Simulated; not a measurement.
Run report: Mg8HO8 (charge +1), geometry relaxation (part 3 of 3)

Continued. System: Mg8HO8 (defect cell, 17 atoms in the cell, total charge +1). Method: DFT PBE, scalar-relativistic, plane waves, PAW, no spin polarisation; cutoff 420 eV, 2×2×2 k-mesh, Gaussian smearing of 0.05 eV. The structure derives from an entry of the Crystallography Open Database. It belongs to a series of runs on one base structure; here: end point B relaxed.

Geometry of the input (Å; fractional positions):
```
0.0000  4.2110  4.2110
4.2110  0.0000  4.2110
4.2110  4.2110  0.0000
Mg 0.0000  0.0000  0.0000
O  0.2500  0.2500  0.2500
Mg 0.0000  -0.0000  0.5000
O  0.2500  0.2500  0.7500
Mg 0.0000  0.5000  -0.0000
O  0.2500  0.7500  0.2500
Mg 0.0000  0.5000  0.5000
O  0.2500  0.7500  0.7500
Mg 0.5000  0.0000  -0.0000
O  0.7500  0.2500  0.2500
Mg 0.5000  0.0000  0.5000
O  0.7500  0.2500  0.7500
Mg 0.5000  0.5000  -0.0000
O  0.7500  0.7500  0.2500
Mg 0.5000  0.5000  0.5000
O  0.7500  0.7500  0.7500
H  0.8750  -0.1368  0.8743
```

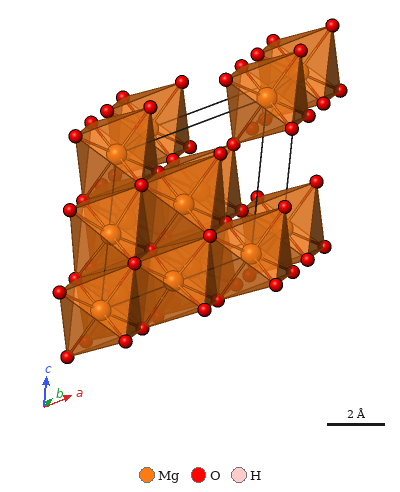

Figure 1. The geometry at step 6 of the log (polyhedral view of the cell of the calculation, seen slightly off an axis; polyhedra are completed across the faces of the cell).

### Trajectory as extended XYZ (Å, eV, eV/Å), 10 frames, from step=1 to step=10
```
17
Lattice="0.0000 4.2110 4.2110 4.2110 0.0000 4.2110 4.2110 4.2110 0.0000" Properties=species:S:1:pos:R:3:forces:R:3 step=1 energy=-19975.38170
Mg    0.0000    0.0000    0.0000    1.2754   1.1793   1.2698
O     2.1055    2.1055    2.1055   -0.0028  -0.0051  -0.0029
Mg    2.1055    2.1055    0.0000   -1.3300  -1.4349   1.5530
O     4.2110    4.2110    2.1055    0.0057   0.0033  -0.0010
Mg    2.1055    0.0000    2.1055   -1.5982   1.7332  -1.6048
O     4.2110    2.1055    4.2110    0.0040  -0.0015   0.0039
Mg    4.2110    2.1055    2.1055   -0.7895   0.7017   0.6330
O     6.3165    4.2110    4.2110    0.5098  -0.5445  -0.5739
Mg    0.0000    2.1055    2.1055    1.5435  -1.4199  -1.3216
O     2.1055    4.2110    4.2110   -0.0010   0.0034   0.0057
Mg    2.1055    4.2110    2.1055    0.7096  -0.7982   0.7138
O     4.2110    6.3165    4.2110   -0.4460   0.4186  -0.4446
Mg    2.1055    2.1055    4.2110    0.6334   0.7064  -0.7900
O     4.2110    4.2110    6.3165   -0.5678  -0.5370   0.5045
Mg    4.2110    4.2110    4.2110   -0.6973  -0.6250  -0.6930
O     6.3165    6.3165    6.3165    0.6564   0.6960   0.6586
H     3.1058    7.3665    3.1086    0.0949  -0.0759   0.0897
17
Lattice="0.0000 4.2110 4.2110 4.2110 0.0000 4.2110 4.2110 4.2110 0.0000" Properties=species:S:1:pos:R:3:forces:R:3 step=2 energy=-19976.01159
Mg    0.0375    0.0328    0.0372    0.2750   0.2560   0.2737
O     2.1170    2.1194    2.1171   -0.1714  -0.1810  -0.1721
Mg    2.0683    2.0634    0.0475   -0.3319  -0.3545   0.3922
O     4.1996    4.2020    2.1122    0.1649   0.1575  -0.1461
Mg    2.0598    0.0516    2.0595   -0.4347   0.4790  -0.4365
O     4.2037    2.1103    4.2039    0.1436  -0.1338   0.1432
Mg    4.2010    2.1159    2.1163   -0.2812   0.2379   0.2094
O     6.3370    4.1870    4.1839    0.2482  -0.2530  -0.2559
Mg    0.0473    2.0639    2.0685    0.3876  -0.3486  -0.3277
O     2.1123    4.2017    4.1995   -0.1468   0.1588   0.1658
Mg    2.1141    4.2029    2.1141    0.2552  -0.3010   0.2573
O     4.1914    6.3329    4.1915   -0.1464   0.1471  -0.1465
Mg    2.1162    2.1158    4.2011    0.2103   0.2409  -0.2824
O     4.1842    4.1874    6.3368   -0.2488  -0.2461   0.2418
Mg    4.1989    4.1985    4.1989   -0.2189  -0.1908  -0.2172
O     6.3448    6.3483    6.3450    0.4000   0.4102   0.4006
H     3.1047    7.3647    3.1076   -0.1048  -0.0787  -0.0998
17
Lattice="0.0000 4.2110 4.2110 4.2110 0.0000 4.2110 4.2110 4.2110 0.0000" Properties=species:S:1:pos:R:3:forces:R:3 step=3 energy=-19976.10301
Mg    0.0471    0.0393    0.0466   -0.1090  -0.1006  -0.1094
O     2.1121    2.1160    2.1123   -0.0315  -0.0346  -0.0318
Mg    2.0569    2.0488    0.0667    0.0574   0.0634  -0.0332
O     4.2048    4.2088    2.1047    0.0173   0.0163  -0.0103
Mg    2.0405    0.0757    2.0400    0.0314   0.0030   0.0308
O     4.2114    2.1019    4.2116   -0.0001   0.0039  -0.0001
Mg    4.1942    2.1247    2.1266   -0.0320  -0.0248  -0.0478
O     6.3509    4.1712    4.1660    0.0457  -0.0264  -0.0025
Mg    0.0662    2.0498    2.0574   -0.0356   0.0660   0.0594
O     2.1049    4.2084    4.2046   -0.0111   0.0174   0.0183
Mg    2.1230    4.1958    2.1229   -0.0026  -0.0572  -0.0004
O     4.1832    6.3396    4.1835    0.0893  -0.0610   0.0876
Mg    2.1265    2.1245    4.1942   -0.0466  -0.0213  -0.0336
O     4.1668    4.1722    6.3502    0.0068  -0.0188   0.0376
Mg    4.1913    4.1893    4.1912    0.0505   0.0727   0.0524
O     6.3687    6.3748    6.3691    0.2581   0.2459   0.2577
H     3.0894    7.3578    3.0930   -0.2878  -0.1439  -0.2745
17
Lattice="0.0000 4.2110 4.2110 4.2110 0.0000 4.2110 4.2110 4.2110 0.0000" Properties=species:S:1:pos:R:3:forces:R:3 step=4 energy=-19976.17848
Mg    0.0433    0.0328    0.0425   -0.2464  -0.2374  -0.2480
O     2.1141    2.1188    2.1144    0.0115   0.0109   0.0111
Mg    2.0579    2.0468    0.0776    0.1670   0.1677   0.0013
O     4.2075    4.2125    2.1018   -0.0357  -0.0300   0.0393
Mg    2.0343    0.0909    2.0335    0.1415   0.0444   0.1387
O     4.2158    2.0982    4.2161   -0.0481   0.0500  -0.0476
Mg    4.1975    2.1277    2.1317   -0.0950  -0.1007  -0.1306
O     6.3552    4.1661    4.1607   -0.0847   0.1229   0.1591
Mg    0.0767    2.0484    2.0587   -0.0026   0.1729   0.1695
O     2.1021    4.2119    4.2072    0.0386  -0.0289  -0.0343
Mg    2.1276    4.1973    2.1273   -0.0783  -0.1250  -0.0737
O     4.1887    6.3350    4.1889    0.2414  -0.1805   0.2383
Mg    2.1318    2.1274    4.1974   -0.1291  -0.0947  -0.0973
O     4.1623    4.1679    6.3539    0.1729   0.1333  -0.0953
Mg    4.1927    4.1884    4.1924    0.1431   0.1700   0.1468
O     6.3925    6.4001    6.3929    0.3996   0.4070   0.4006
H     3.0376    7.3283    3.0436   -0.5956  -0.4818  -0.5777
17
Lattice="0.0000 4.2110 4.2110 4.2110 0.0000 4.2110 4.2110 4.2110 0.0000" Properties=species:S:1:pos:R:3:forces:R:3 step=5 energy=-19976.60413
Mg    0.0278    0.0163    0.0267   -0.3423  -0.2785  -0.3399
O     2.1155    2.1203    2.1157    0.1064   0.1230   0.1070
Mg    2.0620    2.0486    0.0988    0.2201   0.2791   0.1147
O     4.2125    4.2183    2.0970   -0.1136  -0.0821   0.0999
Mg    2.0303    0.1185    2.0290    0.2655   0.1601   0.2663
O     4.2184    2.0962    4.2187   -0.0812   0.0807  -0.0790
Mg    4.1979    2.1314    2.1342   -0.1833  -0.2136  -0.1588
O     6.3559    4.1655    4.1633   -0.2649   0.4105   0.4559
Mg    0.0974    2.0512    2.0633    0.1088   0.2805   0.2224
O     2.0973    4.2177    4.2123    0.1013  -0.0839  -0.1132
Mg    2.1357    4.1928    2.1354   -0.2117  -0.2083  -0.2123
O     4.2063    6.3211    4.2063    0.4033  -0.2153   0.3972
Mg    2.1346    2.1315    4.1975   -0.1580  -0.2134  -0.1865
O     4.1667    4.1689    6.3532    0.4657   0.4135  -0.2679
Mg    4.1982    4.1948    4.1979    0.2920   0.2166   0.2891
O     6.4484    6.4564    6.4490    0.7310   0.8600   0.7412
H     2.9328    7.2489    2.9422   -1.3392  -1.5287  -1.3360
17
Lattice="0.0000 4.2110 4.2110 4.2110 0.0000 4.2110 4.2110 4.2110 0.0000" Properties=species:S:1:pos:R:3:forces:R:3 step=6 energy=-19977.17978
Mg    0.0001   -0.0012   -0.0001   -0.0015   0.0042  -0.0023
O     2.1298    2.1344    2.1301    0.0134   0.0174   0.0134
Mg    2.0746    2.0697    0.1168   -0.0334  -0.0118   0.3283
O     4.2183    4.2251    2.1029   -0.0121  -0.0112   0.0750
Mg    2.0544    0.1335    2.0538    0.0309   0.2951   0.0321
O     4.2218    2.1039    4.2223   -0.0046   0.0624  -0.0050
Mg    4.1941    2.1370    2.1389   -0.0945  -0.1002  -0.0818
O     6.3390    4.1942    4.1935   -0.1389   0.2424   0.2548
Mg    0.1153    2.0716    2.0759    0.3315  -0.0162  -0.0365
O     2.1030    4.2247    4.2184    0.0760  -0.0113  -0.0125
Mg    2.1390    4.1895    2.1387   -0.1097  -0.0833  -0.1098
O     4.2208    6.3239    4.2207    0.1577  -0.0750   0.1560
Mg    2.1391    2.1370    4.1936   -0.0824  -0.1009  -0.0937
O     4.1960    4.1966    6.3377    0.2492   0.2350  -0.1352
Mg    4.2190    4.2159    4.2186    0.1064   0.0788   0.1052
O     6.4357    6.4389    6.4360    0.7790   0.8761   0.7875
H     2.8376    7.1038    2.8427   -1.2666  -1.4011  -1.2753
17
Lattice="0.0000 4.2110 4.2110 4.2110 0.0000 4.2110 4.2110 4.2110 0.0000" Properties=species:S:1:pos:R:3:forces:R:3 step=7 energy=-19977.41321
Mg    0.0014    0.0037    0.0016    0.0348   0.0301   0.0340
O     2.1460    2.1500    2.1463   -0.0312  -0.0317  -0.0312
Mg    2.0862    2.0870    0.1422   -0.0397  -0.0413   0.2052
O     4.2316    4.2352    2.1162    0.0255   0.0244   0.0099
Mg    2.0794    0.1510    2.0794   -0.0181   0.1956  -0.0185
O     4.2320    2.1178    4.2322    0.0296   0.0074   0.0295
Mg    4.1974    2.1439    2.1427    0.0042  -0.0261  -0.0233
O     6.3372    4.2110    4.2093   -0.0660   0.0941   0.0930
Mg    0.1416    2.0874    2.0867    0.2060  -0.0425  -0.0413
O     2.1161    4.2352    4.2318    0.0101   0.0240   0.0250
Mg    2.1429    4.1974    2.1430   -0.0281   0.0130  -0.0279
O     4.2186    6.3356    4.2187    0.0580  -0.0521   0.0579
Mg    2.1427    2.1439    4.1974   -0.0233  -0.0259   0.0050
O     4.2098    4.2116    6.3371    0.0911   0.0920  -0.0657
Mg    4.2329    4.2332    4.2329   -0.0008  -0.0015  -0.0003
O     6.3866    6.3859    6.3864   -0.3051  -0.2891  -0.3031
H     2.7354    6.9685    2.7367    0.0528   0.0297   0.0517
17
Lattice="0.0000 4.2110 4.2110 4.2110 0.0000 4.2110 4.2110 4.2110 0.0000" Properties=species:S:1:pos:R:3:forces:R:3 step=8 energy=-19977.43450
Mg    0.0099    0.0126    0.0100    0.0152   0.0152   0.0152
O     2.1568    2.1599    2.1570    0.0126   0.0124   0.0126
Mg    2.0983    2.1009    0.1650   -0.0519  -0.0511  -0.0457
O     4.2437    4.2466    2.1226   -0.0101  -0.0106  -0.0007
Mg    2.0979    0.1685    2.0981   -0.0520  -0.0461  -0.0520
O     4.2437    2.1252    4.2439   -0.0104  -0.0007  -0.0105
Mg    4.2020    2.1488    2.1461    0.0688   0.0084   0.0083
O     6.3374    4.2139    4.2111   -0.0089   0.0234   0.0236
Mg    0.1649    2.1009    2.0985   -0.0458  -0.0511  -0.0519
O     2.1224    4.2466    4.2439   -0.0008  -0.0106  -0.0101
Mg    2.1460    4.2046    2.1461    0.0085   0.0697   0.0085
O     4.2115    6.3400    4.2116    0.0226  -0.0086   0.0226
Mg    2.1460    2.1488    4.2022    0.0083   0.0084   0.0689
O     4.2110    4.2139    6.3375    0.0236   0.0235  -0.0089
Mg    4.2357    4.2384    4.2359   -0.0192  -0.0189  -0.0191
O     6.3269    6.3295    6.3271    0.1336   0.1350   0.1334
H     2.6838    6.8996    2.6839   -0.0941  -0.0984  -0.0941
17
Lattice="0.0000 4.2110 4.2110 4.2110 0.0000 4.2110 4.2110 4.2110 0.0000" Properties=species:S:1:pos:R:3:forces:R:3 step=9 energy=-19977.43696
Mg    0.0072    0.0100    0.0073    0.0062   0.0060   0.0061
O     2.1555    2.1586    2.1557   -0.0017  -0.0018  -0.0017
Mg    2.0928    2.0955    0.1620   -0.0003   0.0002  -0.0022
O     4.2414    4.2441    2.1212    0.0006   0.0013  -0.0013
Mg    2.0926    0.1653    2.0927   -0.0001  -0.0032  -0.0001
O     4.2413    2.1238    4.2415    0.0009  -0.0013   0.0009
Mg    4.2040    2.1478    2.1450    0.0060  -0.0019  -0.0017
O     6.3358    4.2171    4.2143   -0.0016  -0.0031  -0.0031
Mg    0.1618    2.0955    2.0930   -0.0022   0.0002  -0.0003
O     2.1210    4.2441    4.2415   -0.0013   0.0013   0.0006
Mg    2.1449    4.2067    2.1450   -0.0013   0.0056  -0.0013
O     4.2145    6.3386    4.2146   -0.0036  -0.0015  -0.0036
Mg    2.1449    2.1478    4.2041   -0.0016  -0.0019   0.0060
O     4.2142    4.2171    6.3360   -0.0031  -0.0032  -0.0016
Mg    4.2342    4.2369    4.2343    0.0008   0.0009   0.0008
O     6.3385    6.3410    6.3387   -0.0133  -0.0109  -0.0132
H     2.6934    6.9086    2.6936    0.0157   0.0133   0.0155
17
Lattice="0.0000 4.2110 4.2110 4.2110 0.0000 4.2110 4.2110 4.2110 0.0000" Properties=species:S:1:pos:R:3:forces:R:3 step=10 energy=-19977.43696
Mg    0.0072    0.0100    0.0073    0.0062   0.0060   0.0061
O     2.1555    2.1586    2.1557   -0.0017  -0.0018  -0.0017
Mg    2.0928    2.0955    0.1620   -0.0003   0.0002  -0.0022
O     4.2414    4.2441    2.1212    0.0006   0.0013  -0.0013
Mg    2.0926    0.1653    2.0927   -0.0001  -0.0032  -0.0001
O     4.2413    2.1238    4.2415    0.0009  -0.0013   0.0009
Mg    4.2040    2.1478    2.1450    0.0060  -0.0019  -0.0017
O     6.3358    4.2171    4.2143   -0.0016  -0.0031  -0.0031
Mg    0.1618    2.0955    2.0930   -0.0022   0.0002  -0.0003
O     2.1210    4.2441    4.2415   -0.0013   0.0013   0.0006
Mg    2.1449    4.2067    2.1450   -0.0013   0.0056  -0.0013
O     4.2145    6.3386    4.2146   -0.0036  -0.0015  -0.0036
Mg    2.1449    2.1478    4.2041   -0.0016  -0.0019   0.0060
O     4.2142    4.2171    6.3360   -0.0031  -0.0032  -0.0016
Mg    4.2342    4.2369    4.2343    0.0008   0.0009   0.0008
O     6.3385    6.3410    6.3387   -0.0133  -0.0108  -0.0132
H     2.6934    6.9086    2.6936    0.0157   0.0133   0.0155
```

### Key numbers

| quantity | value |
| --- | --- |
| outcome | converged |
| electrons treated | 128 |
| free energy | −19977.4370 eV |
| Fermi energy | 10.427 eV |
| final volume | 149.34 Å³ |
| largest force (length of the vector) at the end | 0.026 eV/Å |
| wall time | 37 s |
| peak memory | 0.49 GiB |

### Remarks

The k-point mesh may be coarse for a cell of this size, so the results may not be converged.

Hardware: one thread of Intel Xeon Platinum 8375C (Ice Lake). The host was shared with other jobs. The program was a development build.
